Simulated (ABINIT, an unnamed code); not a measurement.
# PbBrCl (P4/nmm): G0W0 with ABINIT, start to end, part 2 of 3

How does a plane-wave GW calculation on PbBrCl (P4/nmm) run from the first input to the gap?

ABINIT 10.8.3; LDA and many-body steps on it, plane waves. Known limits of the many-body steps: not at the basis limit; exchange with frozen shells missing; no spin-orbit coupling; coarse k mesh.

So far. Step 2 (Ground state): The gap is indirect, with the least direct gap 0.14 eV higher.

**3. Bands along the symmetry lines**

Level of this step: DFT, LDA, plane waves, norm-conserving pseudopotentials (ABINIT).

The cheap functional maps the bands first; the places of the edges decide which points the dearer methods must see.

File run.abi:

```
acell 3*1.0 Angstrom
rprim 
  4.703055000000 0.000000000000 0.000000000000
  0.000000000000 4.703055000000 0.000000000000
  0.000000000000 0.000000000000 7.902407000000
ntypat 3
znucl 82 35 17
natom 6
typat 1 1 2 2 3 3
xred 
  0.500000000000 0.000000000000 0.766938000000
  0.000000000000 0.500000000000 0.233062000000
  0.000000000000 0.500000000000 0.635174000000
  0.500000000000 0.000000000000 0.364826000000
  0.000000000000 0.000000000000 0.000000000000
  0.500000000000 0.500000000000 0.000000000000
pp_dirpath "pseudos"
pseudos "Pb.upf, Br.upf, Cl.upf"
ecut 24
iscf -2
irdden 1
kptopt 0
nkpt 75
kpt 
  0.00000000 0.00000000 0.00000000
  0.00000000 0.06250000 0.00000000
  0.00000000 0.12500000 0.00000000
  0.00000000 0.18750000 0.00000000
  0.00000000 0.25000000 0.00000000
  0.00000000 0.31250000 0.00000000
  0.00000000 0.37500000 0.00000000
  0.00000000 0.43750000 0.00000000
  0.00000000 0.50000000 0.00000000
  0.06250000 0.50000000 0.00000000
  0.12500000 0.50000000 0.00000000
  0.18750000 0.50000000 0.00000000
  0.25000000 0.50000000 0.00000000
  0.31250000 0.50000000 0.00000000
  0.37500000 0.50000000 0.00000000
  0.43750000 0.50000000 0.00000000
  0.50000000 0.50000000 0.00000000
  0.43750000 0.43750000 0.00000000
  0.37500000 0.37500000 0.00000000
  0.31250000 0.31250000 0.00000000
  0.25000000 0.25000000 0.00000000
  0.18750000 0.18750000 0.00000000
  0.12500000 0.12500000 0.00000000
  0.06250000 0.06250000 0.00000000
  0.00000000 0.00000000 0.00000000
  0.00000000 0.00000000 0.06250000
  0.00000000 0.00000000 0.12500000
  0.00000000 0.00000000 0.18750000
  0.00000000 0.00000000 0.25000000
  0.00000000 0.00000000 0.31250000
  0.00000000 0.00000000 0.37500000
  0.00000000 0.00000000 0.43750000
  0.00000000 0.00000000 0.50000000
  0.00000000 0.06250000 0.50000000
  0.00000000 0.12500000 0.50000000
  0.00000000 0.18750000 0.50000000
  0.00000000 0.25000000 0.50000000
  0.00000000 0.31250000 0.50000000
  0.00000000 0.37500000 0.50000000
  0.00000000 0.43750000 0.50000000
  0.00000000 0.50000000 0.50000000
  0.06250000 0.50000000 0.50000000
  0.12500000 0.50000000 0.50000000
  0.18750000 0.50000000 0.50000000
  0.25000000 0.50000000 0.50000000
  0.31250000 0.50000000 0.50000000
  0.37500000 0.50000000 0.50000000
  0.43750000 0.50000000 0.50000000
  0.50000000 0.50000000 0.50000000
  0.43750000 0.43750000 0.50000000
  0.37500000 0.37500000 0.50000000
  0.31250000 0.31250000 0.50000000
  0.25000000 0.25000000 0.50000000
  0.18750000 0.18750000 0.50000000
  0.12500000 0.12500000 0.50000000
  0.06250000 0.06250000 0.50000000
  0.00000000 0.00000000 0.50000000
  0.00000000 0.50000000 0.00000000
  0.00000000 0.50000000 0.06250000
  0.00000000 0.50000000 0.12500000
  0.00000000 0.50000000 0.18750000
  0.00000000 0.50000000 0.25000000
  0.00000000 0.50000000 0.31250000
  0.00000000 0.50000000 0.37500000
  0.00000000 0.50000000 0.43750000
  0.00000000 0.50000000 0.50000000
  0.50000000 0.50000000 0.00000000
  0.50000000 0.50000000 0.06250000
  0.50000000 0.50000000 0.12500000
  0.50000000 0.50000000 0.18750000
  0.50000000 0.50000000 0.25000000
  0.50000000 0.50000000 0.31250000
  0.50000000 0.50000000 0.37500000
  0.50000000 0.50000000 0.43750000
  0.50000000 0.50000000 0.50000000
istwfk *1
nband 35
nbdbuf 2
tolwfr 1e-08
nstep 40
prtwf 0
prtvol 0
indata_prefix "in"
outdata_prefix "out"
tmpdata_prefix "tmp"
```

Command:

```sh
OMP_NUM_THREADS=1 mpirun -n 4 abinit run.abi > log
```

Numbers of over 12 decimals in the logs are rounded to 6 here.

What it wrote:

```text
.Version 10.8.3 of ABINIT. v10.8.2 released Aug 2026.

 Symmetries : space group P4/n m m (#129); Bravais tP (primitive tetrag.)
[... echo of the input left out ...]
== DATASET  1 ==================================================================
-   mpi_nproc: 4, omp_nthreads: 1 (-1 if OMP is not activated)

--- !DatasetInfo
iteration_state: {dtset: 1, }
dimensions: {natom: 6, nkpt: 75, mband: 35, nsppol: 1, nspinor: 1, nspden: 1, mpw: 6652, }
cutoff_energies: {ecut:  24.0, pawecutdg:  -1.0, }
electrons: {nelect:   5.60000000E+01, charge:   0.00000000E+00, occopt:   1.00000000E+00, tsmear:   1.00000000E-02, }

 Real(R)+Recip(G) space primitive vectors, cartesian coordinates (Bohr,Bohr^-1):
 R(1)=  8.8874859  0.0000000  0.0000000  G(1)=  0.1125178  0.0000000  0.0000000
 R(2)=  0.0000000  8.8874859  0.0000000  G(2)=  0.0000000  0.1125178  0.0000000
 R(3)=  0.0000000  0.0000000 14.9333850  G(3)=  0.0000000  0.0000000  0.0669641
 Unit cell volume ucvol=  1.1795493E+03 bohr^3
 Angles (23,13,12)=  9.00000000E+01  9.00000000E+01  9.00000000E+01 degrees

 getcut: wavevector=  0.0000  0.0000  0.0000  ngfft=  40  40  72
         ecut(hartree)=     24.000   => boxcut(ratio)=   2.04085

--- Pseudopotential description ------------------------------------------------
- Pb Generated using ONCVPSP code by D. R. Hamann
- 82.00000  14.00000  180309                  znucl, zion, pspdat
12 -1012 2 -1 1638                            pspcod,pspxc,lmax,lloc,mmax
     nproj     2     2     2
  pspatm : epsatm=   44.14136491
         --- l  ekb(1:nproj) -->
             0    6.261251    1.210156
             1    4.271695    0.573698
             2   -3.250355   -0.847110
 pspatm: atomic psp has been read  and splines computed

- Br Generated using ONCVPSP code by D. R. Hamann
- 35.00000   7.00000  180309                  znucl, zion, pspdat
12 -1012 2 -1 1084                            pspcod,pspxc,lmax,lloc,mmax
     nproj     2     2     2
  pspatm : epsatm=   10.24179696
         --- l  ekb(1:nproj) -->
[...]
pspatm: atomic psp has been read  and splines computed

- Cl Generated using ONCVPSP code by D. R. Hamann
- 17.00000   7.00000  180309                  znucl, zion, pspdat
12 -1012 2 -1 1016                            pspcod,pspxc,lmax,lloc,mmax
     nproj     2     2     2
  pspatm : epsatm=    8.88507506
         --- l  ekb(1:nproj) -->
[...]
pspatm: atomic psp has been read  and splines computed

--------------------------------------------------------------------------------

================================================================================
 prteigrs : about to open file out_EIG
 Non-SCF case, kpt    1 (  0.00000  0.00000  0.00000), residuals and eigenvalues=
  4.85E-09  7.06E-09  6.22E-09  2.36E-09  2.37E-09  4.95E-09  2.15E-09  3.40E-09
  9.53E-09  5.21E-09  7.00E-09  9.65E-09  6.20E-09  6.51E-09  3.75E-09  9.09E-09
[...]
2.3682E-01  2.3682E-01  2.5271E-01  2.5271E-01  3.7879E-01
 Non-SCF case, kpt   75 (  0.50000  0.50000  0.50000), residuals and eigenvalues=
[...]
-4.6643E-02 -4.6643E-02  5.7539E-03  5.7539E-03  8.3673E-03  8.3673E-03
  1.2850E-02  1.2850E-02  3.7532E-02  3.7532E-02  1.8812E-01  1.8812E-01
  2.3781E-01  2.3781E-01  2.5329E-01  2.5329E-01  3.7964E-01

--- !ResultsGS
iteration_state: {dtset: 1, }
comment   : Summary of ground state results
lattice_vectors:
- [  8.8874859,   0.0000000,   0.0000000, ]
- [  0.0000000,   8.8874859,   0.0000000, ]
- [  0.0000000,   0.0000000,  14.9333850, ]
lattice_lengths: [   8.88749,    8.88749,   14.93338, ]
lattice_angles: [ 90.000,  90.000,  90.000, ] # degrees, (23, 13, 12)
lattice_volume:   1.1795493E+03
convergence: {deltae:  0.000E+00, res2:  0.000E+00, residm:  9.997E-09, diffor:  0.000E+00, }
etotal    :  -2.05092573E+02
entropy   :   0.00000000E+00
fermie    :   4.66639735E-02
cartesian_stress_tensor: null
pressure_GPa: null
xred      :
- [  5.0000E-01,   0.0000E+00,   7.6694E-01, Pb]
- [  0.0000E+00,   5.0000E-01,   2.3306E-01, Pb]
- [  0.0000E+00,   5.0000E-01,   6.3517E-01, Br]
- [  5.0000E-01,   0.0000E+00,   3.6483E-01, Br]
- [  0.0000E+00,   0.0000E+00,   0.0000E+00, Cl]
- [  5.0000E-01,   5.0000E-01,   0.0000E+00, Cl]
cartesian_forces: null
force_length_stats: {min: null, max: null, mean: null, }

 Integrated electronic density in atomic spheres:
 ------------------------------------------------
 Atom  Sphere_radius  Integrated_density
[...]
================================================================================

 ----iterations are completed or convergence reached----

 Mean square residual over all n,k,spin=   59.493E-10; max=  99.966E-10
 reduced coordinates (array xred) for    6 atoms
[...]
cartesian coordinates (angstrom) at end:
    1      2.351527     0.000000     6.060656
    2      0.000000     2.351527     1.841751
    3      0.000000     2.351527     5.019403
    4      2.351527     0.000000     2.883004
    5      0.000000     0.000000     0.000000
    6      2.351527     2.351527     0.000000
 length scales=  1.889726125908  1.889726125908  1.889726125908 bohr
              =  1.000000000000  1.000000000000  1.000000000000 angstroms
 prteigrs : about to open file out_EIG
 Eigenvalues (hartree) for nkpt=  75  k points:
 kpt#   1, nband= 35, wtk=  1.00000, kpt=  0.0000  0.0000  0.0000 (reduced coord)
[...]
kpt#   2, nband= 35, wtk=  1.00000, kpt=  0.0000  0.0625  0.0000 (reduced coord)
[...]
kpt#   3, nband= 35, wtk=  1.00000, kpt=  0.0000  0.1250  0.0000 (reduced coord)
[...]
kpt#  74, nband= 35, wtk=  1.00000, kpt=  0.5000  0.5000  0.4375 (reduced coord)
[...]
0.25271    0.25271    0.37879
 kpt#  75, nband= 35, wtk=  1.00000, kpt=  0.5000  0.5000  0.5000 (reduced coord)
[...]
-0.07188   -0.07188   -0.04664   -0.04664    0.00575    0.00575    0.00837    0.00837
   0.01285    0.01285    0.03753    0.03753    0.18812    0.18812    0.23781    0.23781
   0.25329    0.25329    0.37964

== END DATASET(S) ==============================================================
================================================================================

 -outvars: echo values of variables after computation  --------
            nband          35
             nkpt          75
          spgroup         129
 [... the other variables as echoed above ...]

 Calculation completed.
```

Hardware: 4 MPI ranks of Arm Neoverse V2, shared host.

Numbers from this step:

| Property | Result |
| --- | --- |
| gap | 2.885 eV |
| k of the valence top | 0, 0, 0.5 |
| k of the conduction bottom | 0.3125, 0.3125, 0.5 |
| least direct gap | 3.077 eV |

The gap is 2.885 eV, −0.053 eV from the run before at this level.

The electronic bands at the labelled points (eV, zero at the top of the highest filled band):

```
    point  band 25  band 26  band 27  band 28  band 29  band 30  band 31  band 32
        Γ    -0.74    -0.53    -0.53    -0.52     3.82     3.91     3.91     4.05
        X    -0.51    -0.51    -0.22    -0.22     3.52     3.52     3.72     3.72
        M    -0.19    -0.19    -0.11    -0.11     4.20     4.20     4.49     4.49
        Γ    -0.74    -0.53    -0.53    -0.52     3.82     3.91     3.91     4.05
        Z    -0.28    -0.28    -0.25     0.00     3.13     3.32     4.36     4.36
        R    -0.55    -0.55    -0.13    -0.13     3.27     3.27     3.88     3.88
        A    -0.92    -0.92    -0.25    -0.25     3.85     3.85     5.20     5.20
        Z    -0.28    -0.28    -0.25     0.00     3.13     3.32     4.36     4.36
jump to X    -0.51    -0.51    -0.22    -0.22     3.52     3.52     3.72     3.72
        R    -0.55    -0.55    -0.13    -0.13     3.27     3.27     3.88     3.88
jump to M    -0.19    -0.19    -0.11    -0.11     4.20     4.20     4.49     4.49
        A    -0.92    -0.92    -0.25    -0.25     3.85     3.85     5.20     5.20
```

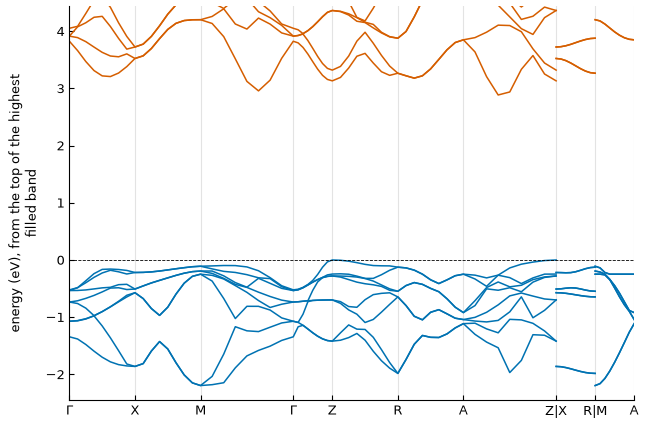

Electronic bands along the path; lines of filled and empty bands in two colours.

**4. Empty states on the mesh, 2×2×1 mesh, 123 bands**

The sums over transitions need many empty states on a uniform mesh; this step solves for them.

File run.abi:

```
acell 3*1.0 Angstrom
rprim 
  4.703055000000 0.000000000000 0.000000000000
  0.000000000000 4.703055000000 0.000000000000
  0.000000000000 0.000000000000 7.902407000000
ntypat 3
znucl 82 35 17
natom 6
typat 1 1 2 2 3 3
xred 
  0.500000000000 0.000000000000 0.766938000000
  0.000000000000 0.500000000000 0.233062000000
  0.000000000000 0.500000000000 0.635174000000
  0.500000000000 0.000000000000 0.364826000000
  0.000000000000 0.000000000000 0.000000000000
  0.500000000000 0.500000000000 0.000000000000
pp_dirpath "pseudos"
pseudos "Pb.upf, Br.upf, Cl.upf"
ecut 24
ngkpt 2 2 1
nshiftk 1
shiftk 0 0 0
kptopt 1
chksymbreak 0
iscf -2
irdden 1
istwfk *1
nband 123
nbdbuf 10
tolwfr 1e-09
nstep 60
prtvol 0
indata_prefix "in"
outdata_prefix "out"
tmpdata_prefix "tmp"
```

What it wrote:

```text
.Version 10.8.3 of ABINIT. v10.8.2 released Aug 2026.

 Symmetries : space group P4/n m m (#129); Bravais tP (primitive tetrag.)
[... echo of the input left out ...]
== DATASET  1 ==================================================================
-   mpi_nproc: 4, omp_nthreads: 1 (-1 if OMP is not activated)
-    --> not optimal distribution: autoparal keyword recommended in input file <--

--- !DatasetInfo
iteration_state: {dtset: 1, }
dimensions: {natom: 6, nkpt: 3, mband: 123, nsppol: 1, nspinor: 1, nspden: 1, mpw: 6652, }
cutoff_energies: {ecut:  24.0, pawecutdg:  -1.0, }
electrons: {nelect:   5.60000000E+01, charge:   0.00000000E+00, occopt:   1.00000000E+00, tsmear:   1.00000000E-02, }

 Real(R)+Recip(G) space primitive vectors, cartesian coordinates (Bohr,Bohr^-1):
 R(1)=  8.8874859  0.0000000  0.0000000  G(1)=  0.1125178  0.0000000  0.0000000
 R(2)=  0.0000000  8.8874859  0.0000000  G(2)=  0.0000000  0.1125178  0.0000000
 R(3)=  0.0000000  0.0000000 14.9333850  G(3)=  0.0000000  0.0000000  0.0669641
 Unit cell volume ucvol=  1.1795493E+03 bohr^3
 Angles (23,13,12)=  9.00000000E+01  9.00000000E+01  9.00000000E+01 degrees

 getcut: wavevector=  0.0000  0.0000  0.0000  ngfft=  40  40  72
         ecut(hartree)=     24.000   => boxcut(ratio)=   2.04085

--- Pseudopotential description ------------------------------------------------
- Pb Generated using ONCVPSP code by D. R. Hamann
- 82.00000  14.00000  180309                  znucl, zion, pspdat
12 -1012 2 -1 1638                            pspcod,pspxc,lmax,lloc,mmax
     nproj     2     2     2
  pspatm : epsatm=   44.14136491
         --- l  ekb(1:nproj) -->
             0    6.261251    1.210156
             1    4.271695    0.573698
             2   -3.250355   -0.847110
 pspatm: atomic psp has been read  and splines computed

- Br Generated using ONCVPSP code by D. R. Hamann
- 35.00000   7.00000  180309                  znucl, zion, pspdat
12 -1012 2 -1 1084                            pspcod,pspxc,lmax,lloc,mmax
     nproj     2     2     2
  pspatm : epsatm=   10.24179696
         --- l  ekb(1:nproj) -->
[...]
pspatm: atomic psp has been read  and splines computed

- Cl Generated using ONCVPSP code by D. R. Hamann
- 17.00000   7.00000  180309                  znucl, zion, pspdat
12 -1012 2 -1 1016                            pspcod,pspxc,lmax,lloc,mmax
     nproj     2     2     2
  pspatm : epsatm=    8.88507506
         --- l  ekb(1:nproj) -->
[...]
pspatm: atomic psp has been read  and splines computed

--------------------------------------------------------------------------------

================================================================================
 prteigrs : about to open file out_EIG
 Non-SCF case, kpt    1 (  0.00000  0.00000  0.00000), residuals and eigenvalues=
  4.07E-10  2.43E-10  2.46E-10  2.33E-10  2.63E-10  2.92E-10  7.70E-10  4.89E-10
  7.57E-10  3.32E-10  6.49E-10  8.86E-10  8.03E-10  6.40E-10  5.11E-10  4.66E-10
  5.98E-10  9.35E-10  2.73E-10  7.36E-10  9.26E-10  2.76E-10  8.65E-10  2.30E-10
[...]
-5.2857E-01 -5.2675E-01 -5.2573E-01 -5.2565E-01 -5.2521E-01 -5.2521E-01
 -5.2512E-01 -5.2478E-01 -5.2478E-01 -5.2460E-01 -4.7143E-01 -4.2855E-01
 -4.2688E-01 -4.1708E-01 -2.1958E-01 -1.6829E-01 -6.6700E-02 -6.6700E-02
[...]
1.1850E+00  1.1862E+00  1.1928E+00  1.2240E+00  1.2347E+00  1.2386E+00
  1.2487E+00  1.2497E+00  1.2530E+00  1.2547E+00  1.2547E+00  1.2633E+00
[...]
prteigrs : prtvol=0 or 1, do not print more k-points.

--- !ResultsGS
iteration_state: {dtset: 1, }
comment   : Summary of ground state results
lattice_vectors:
- [  8.8874859,   0.0000000,   0.0000000, ]
- [  0.0000000,   8.8874859,   0.0000000, ]
- [  0.0000000,   0.0000000,  14.9333850, ]
lattice_lengths: [   8.88749,    8.88749,   14.93338, ]
lattice_angles: [ 90.000,  90.000,  90.000, ] # degrees, (23, 13, 12)
lattice_volume:   1.1795493E+03
convergence: {deltae:  0.000E+00, res2:  0.000E+00, residm:  9.972E-10, diffor:  0.000E+00, }
etotal    :  -2.05092573E+02
entropy   :   0.00000000E+00
fermie    :   4.66639735E-02
cartesian_stress_tensor: null
pressure_GPa: null
xred      :
- [  5.0000E-01,   0.0000E+00,   7.6694E-01, Pb]
- [  0.0000E+00,   5.0000E-01,   2.3306E-01, Pb]
- [  0.0000E+00,   5.0000E-01,   6.3517E-01, Br]
- [  5.0000E-01,   0.0000E+00,   3.6483E-01, Br]
- [  0.0000E+00,   0.0000E+00,   0.0000E+00, Cl]
- [  5.0000E-01,   5.0000E-01,   0.0000E+00, Cl]
cartesian_forces: null
force_length_stats: {min: null, max: null, mean: null, }

 Integrated electronic density in atomic spheres:
 ------------------------------------------------
 Atom  Sphere_radius  Integrated_density
[...]
================================================================================

 ----iterations are completed or convergence reached----

 Mean square residual over all n,k,spin=   52.975E-11; max=  99.723E-11
 reduced coordinates (array xred) for    6 atoms
[...]
0.500000000000      0.500000000000      0.000000000000

 cartesian coordinates (angstrom) at end:
    1      2.351527     0.000000     6.060656
    2      0.000000     2.351527     1.841751
    3      0.000000     2.351527     5.019403
    4      2.351527     0.000000     2.883004
    5      0.000000     0.000000     0.000000
    6      2.351527     2.351527     0.000000
 length scales=  1.889726125908  1.889726125908  1.889726125908 bohr
              =  1.000000000000  1.000000000000  1.000000000000 angstroms
 prteigrs : about to open file out_EIG
 Eigenvalues (hartree) for nkpt=   3  k points:
 kpt#   1, nband=123, wtk=  0.25000, kpt=  0.0000  0.0000  0.0000 (reduced coord)
[...]
1.16376    1.16376    1.17873    1.17873    1.18505    1.18619    1.19279    1.22403
   1.23468    1.23861    1.24867    1.24973    1.25303    1.25470    1.25470    1.26331
   1.26331    1.30021    1.31944
 prteigrs : prtvol=0 or 1, do not print more k-points.

== END DATASET(S) ==============================================================
================================================================================

 -outvars: echo values of variables after computation  --------
            nband         123
             nkpt           3
          spgroup         129
 [... the other variables as echoed above ...]

 Calculation completed.
```

This step gave:

| Property | Result |
| --- | --- |
| gap | 3.633 eV |
| k of the valence top | 0.5, 0.5, 0 |
| k of the conduction bottom | 0.5, 0, 0 |
| least direct gap | 3.742 eV |
| k points computed | 3 |
| lowest point of the top converged band, above the valence top | 32.44 eV |

On this mesh the gap is 3.633 eV. The earlier step found 2.937 eV, so this mesh misses an edge.

(Continued in part 3 of 3.)

[Paths, hosts, dates, memory and timing lines, banners, echoed tables and standing remarks are left out of the program output.]

[Logs are printed without paths, hosts, clocks, repeated set-up lines and the standing remarks that a program may print on its own settings, such as how far it seeks lower states.]

[Runs of the session that timed out or met a known fault of the program may be left out.]

[Hosts, paths, dates, database ids (printed as entryN), source tags and the programs' standing remarks are cut or masked in the printed files.]

[G0W0 gaps are taken among the corrected bands and points alone; a level outside them can change the order at an edge.]

[Where the unnamed code stands beside ABINIT at settings called matched, ABINIT's density can come from a denser mesh and the files from another edition; pairs whose starting gaps differed by over 0.03 eV were left out, so agreement reads better than it is.]
